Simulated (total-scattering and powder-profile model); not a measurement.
# Reading crystallite size from peak widths: LiCrP₂O₇

LiCrP₂O₇, monoclinic, space group C2 (No. 5), a = 6.541 Å, b = 8.141 Å, c = 4.504 Å and β = 103.5° (computed by DFT). The lines were simulated for Cu Kα₁ and Kα₂ radiation with everything equal but the crystallites: large ones, ones of 30 nm and 20 nm, and ones with a microstrain of 0.2 %. The left panel shows the shape that the simulation gives one line, without its neighbours; the right one shows the widths of all lines. All widths are those of the Kα₁ line alone; the Kα₂ line beside it widens the peak that is measured.

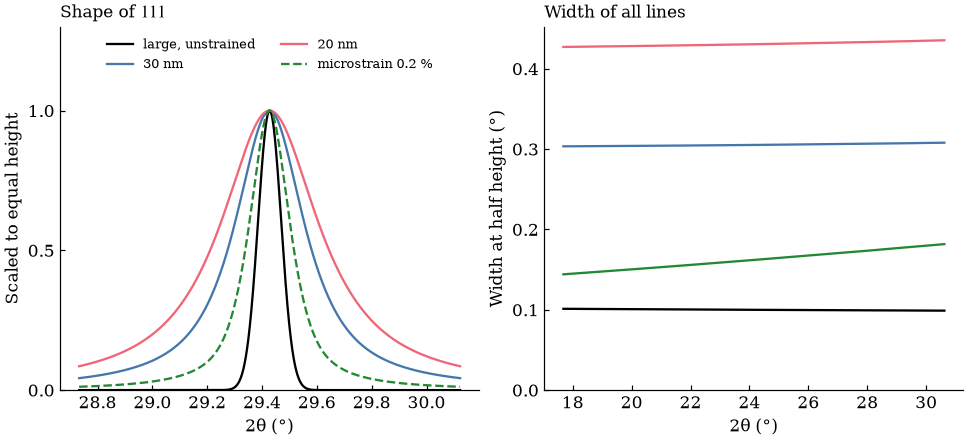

(111) at 29.4° is 0.099° wide for large, unstrained crystallites, which is the instrument's share, and 0.434° for crystallites of 20 nm. Scherrer's formula D = 0.9λ/(β cos θ), with the difference of 0.335° as β, gives 25 nm against the 20 nm put in; the two widths don't simply add, since the instrument's part is Gaussian and that of the size Lorentzian. Microstrain, a spread of the lattice constants, broadens lines by 4ε tan θ and so acts most at high angles (0.144° to 0.182° wide over this range at 0.2 %), while the size broadens them by 1/cos θ, nearly evenly at low angles. That difference tells the two apart. The structure is taken as given: this run doesn't tell whether it is the form that the compound takes at room conditions.
